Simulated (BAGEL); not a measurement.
# C2H5N (SMILES C=NC): HF/3-21G (density fitting with qzvpp-jkfit)

What is the energy change on altering one bond length of C2H5N at HF/3-21G (density fitting with qzvpp-jkfit)? 

Program for the calculation: BAGEL 1.2.2.

23 further runs of the same task are left out: 2 that didn't finish, 21 set aside as unsound or not needed.

**What was measured.**

NIST CCCBDB quotes, for the gas: dipole moment 1.53 D.

How close the calculation comes is told below.

## 1. Starting point

The species is C2H5N (8 atoms), meant as a singlet with charge 0. SMILES: `C=NC`. Geometry: relaxed at PBE0-D4/def2-TZVP.

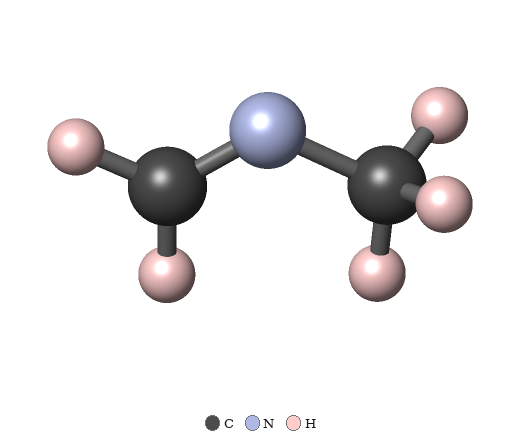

Viewed from a chosen angle; carbon dark grey, nitrogen light blue, hydrogen pink.

## 2. The energy at HF/3-21G (density fitting with qzvpp-jkfit)

input.json

```json
{ "bagel" : [

{
  "title" : "molecule",
  "basis" : "3-21g",
  "df_basis" : "qzvpp-jkfit",
  "angstrom" : true,
  "geometry" : [
    { "atom" : "C", "xyz" : [      -0.710300,       0.748600,      -0.789300 ] },
    { "atom" : "N", "xyz" : [       0.446000,       0.313400,      -0.558400 ] },
    { "atom" : "C", "xyz" : [       0.623700,      -0.564000,       0.568100 ] },
    { "atom" : "H", "xyz" : [      -1.585200,       0.492200,      -0.173900 ] },
    { "atom" : "H", "xyz" : [      -0.872600,       1.413800,      -1.636900 ] },
    { "atom" : "H", "xyz" : [      -0.302900,      -0.759200,       1.127700 ] },
    { "atom" : "H", "xyz" : [       1.036200,      -1.514100,       0.218000 ] },
    { "atom" : "H", "xyz" : [       1.365100,      -0.130600,       1.244700 ] }
  ]
},

{
  "title" : "hf"
},

{
  "title" : "print",
  "file" : "orbitals.molden",
  "orbitals" : true
}

]}
```

The run is started by

```console
$ BAGEL_NUM_THREADS=1 BAGEL input.json > input.out
```

The program printed:

```text
* using 1 threads per process

  ===============================================================
  ===============================================================

  *** Geometry ***

  { "atom" : "C", "xyz" : [     -1.342272,      1.414649,     -1.491561 ] },
  { "atom" : "N", "xyz" : [      0.842818,      0.592240,     -1.055223 ] },
  { "atom" : "C", "xyz" : [      1.178622,     -1.065806,      1.073553 ] },
  { "atom" : "H", "xyz" : [     -2.995594,      0.930123,     -0.328623 ] },
  { "atom" : "H", "xyz" : [     -1.648975,      2.671695,     -3.093293 ] },
  { "atom" : "H", "xyz" : [     -0.572398,     -1.434680,      2.131044 ] },
  { "atom" : "H", "xyz" : [      1.958134,     -2.861234,      0.411960 ] },
  { "atom" : "H", "xyz" : [      2.579665,     -0.246798,      2.352142 ] },

  Number of auxiliary basis functions:      317

  Since a DF basis is specified, we compute 2- and 3-index integrals:
    o Being stored without compression. Storage requirement is 0.003 GB

  Number of basis functions:       37
  Number of electrons      :       24

    * METHOD: MOLECULE                             0.09

  *** RHF ***

  === Nuclear Repulsion ===
    72.5132543014

      * DIIS with orbital gradients will be used.

  === RHF iteration (3-21g) ===
      0       -132.23971221          0.02450626           0.01
      1       -132.29053905          0.01368639           0.01
      2       -132.30902342          0.00313957           0.01
      3       -132.31045593          0.00065530           0.01
      4       -132.31056194          0.00026471           0.01
      5       -132.31059122          0.00006600           0.01
      6       -132.31059230          0.00001434           0.01
      7       -132.31059235          0.00000340           0.01
      8       -132.31059235          0.00000137           0.01
      9       -132.31059235          0.00000034           0.01
     10       -132.31059235          0.00000015           0.01
     11       -132.31059235          0.00000004           0.01
     12       -132.31059235          0.00000002           0.01
     13       -132.31059235          0.00000000           0.01
    * SCF iteration converged.

    * Permanent dipole moment:
           (    0.553858,     0.191418,    -0.426616) a.u.

    * METHOD: HF                                   0.17

    * METHOD: PRINT                                0.00

  ===============================================================
```

Wall time 0.56 s (1 thread of Intel Xeon Platinum 8259CL at 2.50GHz (Skylake/Cascade Lake), shared host).

## 3. The distorted shape at the same level

input.json

```json
{ "bagel": [

{
  "title": "molecule",
  "basis": "3-21g",
  "df_basis": "qzvpp-jkfit",
  "angstrom": true,
  "geometry": [
    { "atom": "C", "xyz": [   -0.579027,    0.787071,   -0.881637 ] },
    { "atom": "N", "xyz": [    0.577273,    0.351871,   -0.650737 ] },
    { "atom": "C", "xyz": [    0.754973,   -0.525529,    0.475763 ] },
    { "atom": "H", "xyz": [   -1.585200,    0.492200,   -0.173900 ] },
    { "atom": "H", "xyz": [   -0.741327,    1.452271,   -1.729237 ] },
    { "atom": "H", "xyz": [   -0.171627,   -0.720729,    1.035363 ] },
    { "atom": "H", "xyz": [    1.167473,   -1.475629,    0.125663 ] },
    { "atom": "H", "xyz": [    1.496373,   -0.092129,    1.152363 ] }
  ]
},
{ "title": "hf" },
{ "title": "print", "file": "orbitals.molden", "orbitals": true }

]}
```

The run is started by

```console
$ BAGEL_NUM_THREADS=1 BAGEL input.json > input.out
```

The program printed:

```text
* using 1 threads per process

  ===============================================================
  ===============================================================

  *** Geometry ***

  { "atom" : "C", "xyz" : [     -1.094202,      1.487349,     -1.666052 ] },
  { "atom" : "N", "xyz" : [      1.090888,      0.664940,     -1.229715 ] },
  { "atom" : "C", "xyz" : [      1.426692,     -0.993106,      0.899062 ] },
  { "atom" : "H", "xyz" : [     -2.995594,      0.930123,     -0.328623 ] },
  { "atom" : "H", "xyz" : [     -1.400905,      2.744394,     -3.267784 ] },
  { "atom" : "H", "xyz" : [     -0.324328,     -1.361980,      1.956553 ] },
  { "atom" : "H", "xyz" : [      2.206204,     -2.788535,      0.237469 ] },
  { "atom" : "H", "xyz" : [      2.827735,     -0.174099,      2.177650 ] },

  Number of auxiliary basis functions:      317

  Since a DF basis is specified, we compute 2- and 3-index integrals:
    o Being stored without compression. Storage requirement is 0.003 GB

  Number of basis functions:       37
  Number of electrons      :       24

    * METHOD: MOLECULE                             0.15

  *** RHF ***

  === Nuclear Repulsion ===
    71.9580245172

      * DIIS with orbital gradients will be used.

  === RHF iteration (3-21g) ===
      0       -132.22115346          0.02498463           0.01
      1       -132.27159728          0.01492514           0.01
      2       -132.29347342          0.00311499           0.01
      3       -132.29501428          0.00072608           0.01
      4       -132.29514871          0.00029810           0.01
      5       -132.29518671          0.00007363           0.01
      6       -132.29518809          0.00001651           0.01
      7       -132.29518816          0.00000417           0.01
      8       -132.29518817          0.00000159           0.01
      9       -132.29518817          0.00000041           0.01
     10       -132.29518817          0.00000018           0.01
     11       -132.29518817          0.00000005           0.01
     12       -132.29518817          0.00000002           0.01
     13       -132.29518817          0.00000000           0.01
    * SCF iteration converged.

    * Permanent dipole moment:
           (    0.497837,     0.180351,    -0.394387) a.u.

    * METHOD: HF                                   0.22

    * METHOD: PRINT                                0.00

  ===============================================================
```

Run time: 0.7 s. Hardware: 1 thread of Intel Xeon Platinum 8259CL at 2.50GHz (Skylake/Cascade Lake), shared host.

## 4. Results

At HF/3-21G (density fitting with qzvpp-jkfit):

| quantity | value |
| --- | --- |
| first shape: total energy | -132.31059 Eh |
| first shape: dipole moment | 1.84 D |
| first shape: HOMO energy | -10.72 eV |
| first shape: LUMO energy | 4.84 eV |
| first shape: HOMO–LUMO gap | 15.55 eV |
| distorted shape: total energy | -132.29519 Eh |
| distorted shape: dipole moment | 1.68 D |
| distorted shape: HOMO energy | -10.66 eV |
| distorted shape: LUMO energy | 4.79 eV |
| distorted shape: HOMO–LUMO gap | 15.45 eV |
| energy change with the C1–H4 bond stretched from 1.100 to 1.265 Å | 0.419 eV |

With the C1–H4 bond stretched from 1.100 to 1.265 Å the energy rises by 0.42 eV (9.7 kcal/mol). The first shape isn't relaxed at this level, so the change isn't measured from a minimum. The measured dipole moment is 1.53 D (NIST CCCBDB); the computed value is 0.31 D (20 %) too high.
